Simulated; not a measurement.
# Sr (Fm-3m): coupling and resistivity by level of theory, part 3 of 4

Each step names its level of theory.

So far, coupling constant λ: step 6 (resistivity: PBEsol at its own relaxed cell) 0.866; step 7 (PBE, cell volume +8.7 %) 0.136. Also resistivity at 300 K (μΩ cm): step 6 24.6; step 7 20.0.

### 8. Relaxing tightly for phonons (PBE, PseudoDojo norm-conserving pseudopotentials)

The cell is relaxed at this level, with tight thresholds.

This step: DFT PBE, scalar-relativistic, plane waves, PseudoDojo norm-conserving pseudopotentials.

input.yaml

```yaml
crystal:
  lattice:
    - [0.0, 3.010505936, 3.010505936]
    - [3.010505936, 0.0, 3.010505936]
    - [3.010505936, 3.010505936, 0.0]
  atoms:
    - { symbol: Sr, position: [0.0, 0.0, 0.0] }
kpoints:
  mp_grid: { grid: [8, 8, 8] }
hamiltonian:
  xc: pbe
  pseudopotentials: { kind: nc, accuracy: standard }
scf:
  occupations: { method: methfessel_paxton, width: 0.2 }
output:
  forces: true
  stress: true
  eigenvalues: true
relax:
  adjacent_minimum: "off"
  f_tol: 0.001
  max_steps: 60
  cell: { stress_tol: 0.01 }
```

Run with:

```sh
dft run input.yaml --threads 16 --pin off --max-ram 92160MiB --backend cuda --events-out ev --progress --plain --runs-dir out --max-vram 78GiB
```

Numbers of over 12 decimals in the logs are rounded to 6 here.

The log of the run:

```text
[the first part of the log is left out]
[...]
--- Stress (GPa, compression-positive) ---
        0.000360       0.000000       0.000000
        0.000000       0.000360       0.000000
        0.000000       0.000000       0.000360
  P = ⅓ Tr σ = 0.0004 GPa (0.004 kbar)
--- Band table (eV; the first three rows and the last of 29) ---
[...]
--- Relaxed structure (3 steps of the walk, 3 accepted, 1 SCFs on fresh bases) ---
[...]
cell:  # Å, volume = 54.6674 Å³
    - [0, 3.012308, 3.012308]
    - [3.012308, 0, 3.012308]
    - [3.012308, 3.012308, 0]
  atoms:
    - { symbol: Sr, position: [0.0, 0.0, 0.0] }
```

Wall time 2.4 s (1 × NVIDIA GB200 with 16 threads of Arm Neoverse V2, shared host); peak memory 1 GiB; 3.5 s of CPU time.

Little changed from the start: no atom moved by 0.005 Å and no cell edge by 0.1 %.

Numbers from this step:

```yaml
pressure: 3.60e-4 GPa
volume_per_atom: 54.67 Å³/atom
```

The largest force is now zero by symmetry and the largest stress component 3.6e-4 GPa, small enough for phonons.

### 9. Coupling and resistivity: PseudoDojo files

Another set of potentials is tried, at its own relaxed cell, which can differ from that of the runs before.

input.yaml

```yaml
crystal:
  lattice:
    - [0.0, 3.0123078869, 3.0123078869]
    - [3.0123078869, 0.0, 3.0123078869]
    - [3.0123078869, 3.0123078869, 0.0]
  atoms:
    - { symbol: Sr, position: [0.0, 0.0, 0.0] }
kpoints:
  mp_grid: { grid: [12, 12, 12] }
hamiltonian:
  xc: pbe
  pseudopotentials: { kind: nc, accuracy: standard }
scf:
  occupations: { method: methfessel_paxton, width: 0.2 }
output:
  eigenvalues: true
phonons:
  method: dfpt
  qmesh: [4, 4, 4]
  temperatures: { t_max: 1000, t_step: 50 }
  qpath:
    path:
      - [[0.0, 0.0, 0.0], [0.5, 0.0, 0.5], [0.625, 0.25, 0.625]]
      - [[0.375, 0.375, 0.75], [0.0, 0.0, 0.0], [0.5, 0.5, 0.5], [0.5, 0.25, 0.75], [0.5, 0.0, 0.5]]
    npoints: 6
  electrical_resistivity:
    mesh: [16, 16, 16]
    temperatures: [20.0, 50.0, 80.0, 100.0, 150.0, 200.0, 273.0, 300.0, 400.0, 500.0, 600.0, 800.0]
  superconductivity: { mesh: [16, 16, 16], eliashberg_equations: false }
```

The log of the run:

```text
[...]
Crystal: 1 atoms, lattice volume = 54.667 Å³
Basis set: ecut = 925.187132 eV, 3479 PW (Γ), exchange–correlation on 90×90×90 points (8 copies of the dense FFT grid, shifted against one another)
Bands: 9, of which v1, the nominal top of the filled ones, is band 5 counted from 1 (4 counted from 0)
Symmetry: 48 space group operations
k-points: 72 of 1728
[...]
SCF iter   1: F=—  HF=-931.537692 eV  |F-HF|=—  |Δ(HF+E_count)|=         —  Δρ=5.00e-3  dr2=1.83e-2  ethr=3.10e-3  ⟨swp⟩=6.1  Hψ=5604  notcnv=0
[...]
SCF iter   2: F=—  HF=-931.542038 eV  |F-HF|=—  |Δ(HF+E_count)|=   4.35e-3  S|Δr|=    0.00e0  Δρ=3.44e-3  dr2=1.02e-2  ethr=1.83e-4  ⟨swp⟩=1.1  Hψ=1230  notcnv=0
[...]
SCF iter   8: F=-931.544258 eV  HF=-931.544258 eV  |F-HF|=2.39e-12  |Δ(HF+E_count)|=  3.62e-10  S|Δr|=    0.00e0  Δρ=5.96e-8  dr2=3.98e-12  ethr=1.00e-12  ⟨swp⟩=7.8  Hψ=6493  notcnv=0
SCF 1 converged in 8 iterations: F = -931.544258 eV  dr2 = 3.98e-12
[...]
SCF iter   1: F=—  HF=-931.537692 eV  |F-HF|=—  |Δ(HF+E_count)|=         —  Δρ=5.00e-3  dr2=1.83e-2  ethr=3.10e-3  ⟨swp⟩=6.1  Hψ=5604  notcnv=0
[...]
SCF iter   6: F=—  HF=-931.544258 eV  |F-HF|=—  |Δ(HF+E_count)|=   5.32e-6  S|Δr|=    0.00e0  Δρ=5.09e-6  dr2=7.91e-9  ethr=7.92e-9  ⟨swp⟩=2.2  Hψ=1049  notcnv=0
[...]
SCF 2 converged in 8 iterations: F = -931.544258 eV  dr2 = 4.01e-12
[...]
SCF converged after 8 iterations
[...]
200.00      1.6089e1              no      1.6089e1      1.6089e1      1.6089e1        1.8866e1          1.5563e1
    273.00      2.0023e1              no      2.0023e1      2.0023e1      2.0023e1        2.4581e1          1.9467e1
    300.00      2.1302e1              no      2.1302e1      2.1302e1      2.1302e1        2.6558e1          2.0751e1
    400.00      2.5473e1              no      2.5473e1      2.5473e1      2.5473e1        3.3390e1          2.4981e1
    500.00      2.9059e1              no      2.9059e1      2.9059e1      2.9059e1        3.9700e1          2.8660e1
    600.00      3.2295e1              no      3.2295e1      3.2295e1      3.2295e1        4.5803e1          3.1995e1
    800.00      3.8160e1              no      3.8160e1      3.8160e1      3.8160e1        5.7816e1          3.8042e1
[...]
vibrations of 64 cells: unjudged by the run; compare a larger repeat
[...]
--- Superconductivity: potentials and phonons of a 4×4×4 supercell ---
[...]
mesh         λ    ħω_log (meV)  μ* declared at (meV)
       16×16×16    0.1545           6.581                8.446
          8×8×8    0.2027           7.323                8.693
          4×4×4   21.5476          10.331               10.339
  λ by the species' shares of the modes' patterns: Sr 0.1545
[...]
0.08      0.000         0.000             -             -             -             -              -
      0.10      0.000         0.000             -             -             -             -              -
      0.12      0.000         0.000             -             -             -             -              -
      0.13      0.000         0.000             -             -             -             -              -
      0.14      0.000         0.000             -             -             -             -              -
      0.16          -             -             -             -             -             -              -
      0.20          -             -             -             -             -             -              -
[...]
vibrations of 64 cells: unjudged by the run; compare a larger repeat
[...]
```

Wall time 26 s (1 × NVIDIA GB200 with 16 threads); peak memory 3.5 GiB.

This step gave:

```
zero point energy                                 : 0.01279 eV/cell
highest frequency, solved or plainly interpolated : 103.2 cm⁻¹
Debye temperature (second moment)                 : 133 K
resistivity at 300 K                              : 21.3 μΩ cm
coupling constant λ                               : 0.1545
density of states at the Fermi level              : 1.269 states/eV a spin and cell
log mean phonon energy ħω_log                     : 6.581 meV
transport coupling constant λ_tr                  : 0.2212, 0.2212, 0.2212 (xx, yy, zz)
Drude plasma energy                               : 2.467, 2.467, 2.467 eV (xx, yy, zz)
resistivity times mean free path                  : 26.84, 26.84, 26.84 × 10⁻¹⁶ Ω m² (xx, yy, zz)
second-moment phonon energy ħω₂                   : 8.446 meV
coupling λ by branch                              : 0.0517, 0.0216, 0.0812 (branches by rank of frequency)
```

Phonon-limited, linearised Boltzmann equation on a 16x16x16 mesh. The resistivity, along x by temperature:

```tsv
temperature (K)	resistivity, along x (μΩ cm)
20	0.644
50	4.06
80	7.21
100	9.00
150	12.9
200	16.1
273	20.0
300	21.3
400	25.5
500	29.1
600	32.3
800	38.2
```

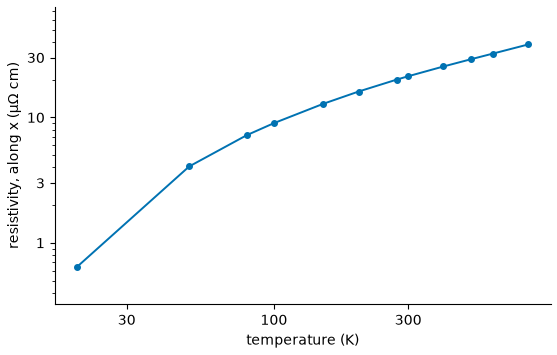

Resistivity, along x against temperature.

By its own test the run is not converged in the mesh. λ = 0.154 and 21.3 μΩ cm at 300 K. This session holds no earlier run at the same level of theory and cell to set it against. The run's own test puts 28 % between its two finest meshes on the component of the resistivity at 300 K that moves most, so it is not converged. By the run's own test λ moves by 31 % between its two finest scattering meshes.

### 10. Resistivity: finite displacements

Finite displacements in a supercell are the other road to force constants and couplings; here with the base functional.

This step: DFT PBE, scalar-relativistic, plane waves, PAW; PAW set soft_1.

input.yaml, as its differences from that of step 9:

```diff
@@ -2,5 +2,5 @@
   lattice:
-    - [0.0, 3.0123078869, 3.0123078869]
-    - [3.0123078869, 0.0, 3.0123078869]
-    - [3.0123078869, 3.0123078869, 0.0]
+    - [0.0, 3.010505936, 3.010505936]
+    - [3.010505936, 0.0, 3.010505936]
+    - [3.010505936, 3.010505936, 0.0]
   atoms:
@@ -11,3 +11,3 @@
   xc: pbe
-  pseudopotentials: { kind: nc, accuracy: standard }
+  pseudopotentials: { kind: paw, paw: { folder: soft_1 } }
 scf:
@@ -17,4 +17,4 @@
 phonons:
-  method: dfpt
-  qmesh: [4, 4, 4]
+  method: fd
+  supercell: [4, 4, 4]
   temperatures: { t_max: 1000, t_step: 50 }
```

The log of the run:

```text
[...]
Crystal: 64 atoms, lattice volume = 3492.436 Å³
Basis set: ecut = 420 eV, 68465 PW (Γ), exchange–correlation on 240×240×240 points (8 copies of the dense FFT grid, shifted against one another)
Bands: 576, of which v1, the nominal top of the filled ones, is band 320 counted from 1 (319 counted from 0)
Symmetry: 3072 space group operations
k-points: 4 of 27
[...]
SCF iter   1: F=—  HF=-226831.433401 eV  |F-HF|=—  |Δ(HF+E_count)|=         —  Δρ=2.96e-8  dr2=1.28e-11  ethr=1.00e-12  ⟨swp⟩=3.0  Hψ=5419  notcnv=0
[...]
SCF iter   2: F=-226831.433401 eV  HF=-226831.433401 eV  |F-HF|=2.91e-11  |Δ(HF+E_count)|=  1.46e-10  S|Δr|=    0.00e0  Δρ=1.53e-8  dr2=3.57e-12  ethr=1.00e-12  ⟨swp⟩=3.0  Hψ=4846  notcnv=0
SCF 1 converged in 2 iterations: F = -226831.433401 eV  dr2 = 3.57e-12
[...]
Symmetry: 8 space group operations
k-points: 6 of 27 (time reversal used)
[...]
iter 1 solved again at ethr=5.92e-9 eV; its pass at ethr=3.10e-3 eV (dr2=3.79e-5 eV) is discarded
[...]
SCF iter   7: F=-226831.433396 eV  HF=-226831.433396 eV  |F-HF|=1.16e-10  |Δ(HF+E_count)|=   1.11e-9  S|Δr|=    0.00e0  Δρ=5.57e-9  dr2=1.73e-12  ethr=1.00e-12  ⟨swp⟩=7.2  Hψ=12095  notcnv=0
SCF 2 converged in 7 iterations: F = -226831.433396 eV  dr2 = 1.73e-12
[...]
Crystal: 1 atoms, lattice volume = 54.569 Å³
Basis set: ecut = 420 eV, 1067 PW (Γ), exchange–correlation on 60×60×60 points (8 copies of the dense FFT grid, shifted against one another)
Bands: 9, of which v1, the nominal top of the filled ones, is band 5 counted from 1 (4 counted from 0)
[...]
SCF iter   1: F=—  HF=-3544.234545 eV  |F-HF|=—  |Δ(HF+E_count)|=         —  Δρ=5.24e-3  dr2=1.86e-2  ethr=3.10e-3  ⟨swp⟩=6.2  Hψ=5771  notcnv=0
[...]
SCF iter   7: F=—  HF=-3544.241147 eV  |F-HF|=—  |Δ(HF+E_count)|=  7.70e-10  S|Δr|=    0.00e0  Δρ=5.73e-7  dr2=2.77e-10  ethr=3.82e-11  ⟨swp⟩=2.5  Hψ=1088  notcnv=0
[...]
SCF 3 converged in 8 iterations: F = -3544.241147 eV  dr2 = 4.29e-12
[...]
SCF converged after 2 iterations
[...]
200.00      1.6235e1              no      1.6235e1      1.6235e1      1.6235e1        1.8999e1          1.5690e1
    273.00      2.0231e1              no      2.0231e1      2.0231e1      2.0231e1        2.4797e1          1.9650e1
    300.00      2.1532e1              no      2.1532e1      2.1532e1      2.1532e1        2.6806e1          2.0954e1
    400.00      2.5765e1              no      2.5765e1      2.5765e1      2.5765e1        3.3754e1          2.5238e1
    500.00      2.9392e1              no      2.9392e1      2.9392e1      2.9392e1        4.0176e1          2.8948e1
    600.00      3.2653e1              no      3.2653e1      3.2653e1      3.2653e1        4.6380e1          3.2302e1
    800.00      3.8540e1              no      3.8540e1      3.8540e1      3.8540e1        5.8584e1          3.8357e1
[...]
vibrations of 64 cells: unjudged by the run; compare a larger repeat
[...]
--- Superconductivity: potentials and phonons of a 4×4×4 supercell ---
[...]
mesh         λ    ħω_log (meV)  μ* declared at (meV)
       16×16×16    0.1486           6.583                8.445
          8×8×8    0.1901           7.211                8.621
          4×4×4   21.4302          10.359               10.366
  λ by the species' shares of the modes' patterns: Sr 0.1486
[...]
0.08      0.000         0.000             -             -             -             -              -
      0.10      0.000         0.000             -             -             -             -              -
      0.12      0.000         0.000             -             -             -             -              -
      0.13      0.000         0.000             -             -             -             -              -
      0.14          -             -             -             -             -             -              -
      0.16          -             -             -             -             -             -              -
      0.20          -             -             -             -             -             -              -
[...]
vibrations of 64 cells: unjudged by the run; compare a larger repeat
[...]
```

The job ended after 23 s (1 × NVIDIA GB200 with 16 threads; peak memory 4.9 GiB).

This step gave:

```
volume per atom                                   : 54.57 Å³/atom
zero point energy                                 : 0.01282 eV/cell
highest frequency, solved or plainly interpolated : 103.5 cm⁻¹
resistivity at 300 K                              : 21.53 μΩ cm
coupling constant λ                               : 0.1486
density of states at the Fermi level              : 1.186 states/eV a spin and cell
log mean phonon energy ħω_log                     : 6.583 meV
transport coupling constant λ_tr                  : 0.2088, 0.2088, 0.2088 (xx, yy, zz)
Drude plasma energy                               : 2.441, 2.441, 2.441 eV (xx, yy, zz)
resistivity times mean free path                  : 27.4, 27.4, 27.4 × 10⁻¹⁶ Ω m² (xx, yy, zz)
second-moment phonon energy ħω₂                   : 8.445 meV
coupling λ by branch                              : 0.0505, 0.0211, 0.077 (branches by rank of frequency)
```

Some points of the scattering mesh along the symmetry lines, up to three branches each (those of largest λ), at most 39 rows; the frequencies are those of the scattering step, which can differ from the solved and plainly interpolated ones; single rows converge slowly. Mode couplings:

```tsv
q1	q2	q3	branch	ħω (meV)	λ_q	half width (meV)
0.0625	0	0.0625	1	1.72	0.618	0.00684
0.0625	0	0.0625	2	1.72	0.618	0.00684
0.0625	0	0.0625	3	2.06	0.246	0.00391
0.1875	0	0.1875	1	5.33	0.00945	9.99e-4
0.1875	0	0.1875	2	5.33	0.00945	9.99e-4
0.1875	0	0.1875	3	6.34	0.0383	0.00574
0.25	0	0.25	1	6.83	0.00538	9.35e-4
0.25	0	0.25	2	6.83	0.00538	9.35e-4
0.25	0	0.25	3	8.43	0.762	0.202
0.375	0	0.375	1	8.91	0.00466	0.00138
0.375	0	0.375	2	8.91	0.00466	0.00138
0.375	0	0.375	3	11.62	0.0353	0.0178
0.5	0	0.5	1	9.65	0.00354	0.00123
0.5	0	0.5	2	9.65	0.00354	0.00123
0.5	0	0.5	3	12.85	0.00557	0.00343
0.5625	0.125	0.5625	1	9.31	0.0105	0.00339
0.5625	0.125	0.5625	2	9.86	0.0142	0.00513
0.5625	0.125	0.5625	3	12.63	0.0102	0.00606
0.375	0.375	0.75	1	8.4	0.0192	0.00504
0.375	0.375	0.75	2	10.29	0.202	0.0795
0.375	0.375	0.75	3	12	0.004	0.00215
0.3125	0.3125	0.625	1	7.07	0.0643	0.012
0.3125	0.3125	0.625	2	10.53	0.115	0.0476
0.3125	0.3125	0.625	3	10.89	0.0036	0.00159
0.1875	0.1875	0.375	1	3.98	0.215	0.0127
0.1875	0.1875	0.375	2	7.41	0.0079	0.00161
0.1875	0.1875	0.375	3	9.26	0.294	0.094
0.0625	0.0625	0.125	1	1.22	0.832	0.00462
0.0625	0.0625	0.125	2	2.53	0.127	0.00304
0.0625	0.0625	0.125	3	3.63	0.542	0.0266
0.0625	0.0625	0.0625	1	1.03	1.4	0.00556
0.0625	0.0625	0.0625	2	1.03	1.4	0.00556
0.0625	0.0625	0.0625	3	2.36	0.252	0.00522
0.1875	0.1875	0.1875	1	3.08	0.075	0.00265
0.1875	0.1875	0.1875	2	3.08	0.075	0.00265
0.1875	0.1875	0.1875	3	6.95	0.0631	0.0113
0.3125	0.3125	0.3125	1	4.87	0.00601	5.30e-4
0.3125	0.3125	0.3125	2	4.87	0.00601	5.30e-4
0.3125	0.3125	0.3125	3	10.1	0.033	0.0125
```

By its own test the run is not converged in the mesh. λ = 0.149 and 21.5 μΩ cm at 300 K. This session holds no earlier run at the same level of theory and cell to set it against. The run's own test puts 27 % between its two finest meshes on the component of the resistivity at 300 K that moves most, so it is not converged. By the run's own test λ moves by 28 % between its two finest scattering meshes.

### 11. Tight relaxation (r2SCAN, PAW)

The cell is relaxed at this level, with tight thresholds.

This step: DFT r2SCAN, scalar-relativistic, plane waves, PAW; PAW set soft_1.

input.yaml, the sections that differ from step 10:

```yaml
kpoints:
  mp_grid: { grid: [8, 8, 8] }
hamiltonian:
  xc: r2scan
  pseudopotentials: { kind: paw, paw: { folder: soft_1 } }
output:
  forces: true
  stress: true
  eigenvalues: true
relax:
  adjacent_minimum: "off"
  f_tol: 0.001
  max_steps: 60
  cell: { stress_tol: 0.01 }
# crystal, scf: as in step 10
# phonons: removed
```

The log of the run:

```text
[the first part of the log is left out]
  E_hartree    = 195.276989
  E_xc         = -162.039751
  E_vxc        = -166.308769  (∫ρ·V_xc dr)
  E_paw        = -2712.405554  (= ΣΔE_a)
  E_vpaw       = -44.341565  (= ΣTr[D̂ρ^β])
  E_aug_tail   = -0.000007  (compensation charges beyond the density's cutoff)
  E_vtau       = 8.869564  (kinetic-family band-sum trace: ∫τ·v_τ [+ j·A + Jᵃ·Aᵃ] dr)
  E_ewald      = -541.669517
  E_core_change = -0.146036  (= ΣΔE_core)
  E_smearing   = -0.001979  (= −TS)
  E_closure    = -0.000000  (closes the sum)
  Σ components = -3555.133124   (vs F -3555.133124, Δ=0.00e0)
[...]
--- Stress (GPa, compression-positive) ---
        0.008719       0.000000       0.000000
       -0.000000       0.008719       0.000000
        0.000000      -0.000000       0.008719
  P = ⅓ Tr σ = 0.0087 GPa (0.087 kbar)
--- Band table (eV; the first three rows and the last of 29) ---
[...]
--- Relaxed structure (3 steps of the walk, 3 accepted, 1 SCFs on fresh bases) ---
[...]
cell:  # Å, volume = 56.5824 Å³
    - [0, 3.047079, 3.047079]
    - [3.047079, 0, 3.047079]
    - [3.047079, 3.047079, 0]
  atoms:
    - { symbol: Sr, position: [0.0, 0.0, 0.0] }
```

The job ended after 3.5 s (1 × NVIDIA GB200 with 16 threads; peak memory 1.1 GiB).

Step by step:

```tsv
step	energy less that of the first step (eV)	largest force component (eV/Å)	pressure (GPa)	volume (Å³)
1	0.0000	0.0000	0.45	54.57
2	-0.0016	0.0000	0.29	55.26
3	-0.0028	0.0000	0.01	56.58
4	-0.0028	0.0000	0.01	56.58
```

The log counts 1 steps on a newly chosen plane-wave basis, not all of them marked here; energy and pressure can jump at such steps.

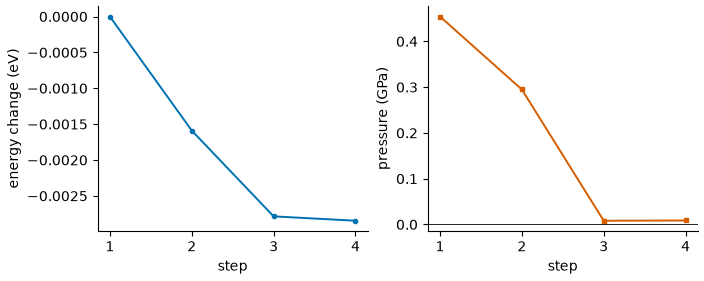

Energy and pressure along the relaxation.

```tsv
conventional cell, symmetrised	before	after	change
a (Å)	6.021	6.094	+1.2 %
b (Å)	6.021	6.094	+1.2 %
c (Å)	6.021	6.094	+1.2 %
volume (Å³/atom)	54.57	56.58	+3.7 %
```

Final coordinates:

```xyz
1
Lattice="0.0000 3.0471 3.0471 3.0471 0.0000 3.0471 3.0471 3.0471 0.0000" Properties=species:S:1:pos:R:3 pbc="T T T"
Sr    0.0000    0.0000    0.0000
```

This step gave:

```
pressure        : 0.008719 GPa
volume per atom : 56.58 Å³/atom
```

The largest force is now zero by symmetry and the largest stress component 0.0087 GPa, small enough for phonons.

(Part 3 of 4 ends here.)

[Logs are printed without paths, hosts, clocks, repeated set-up lines and the standing remarks that a program may print on its own settings, such as how far it seeks lower states.]

[Hosts, paths, dates, database ids (printed as entryN), source tags and the programs' standing remarks are cut or masked in the printed files.]
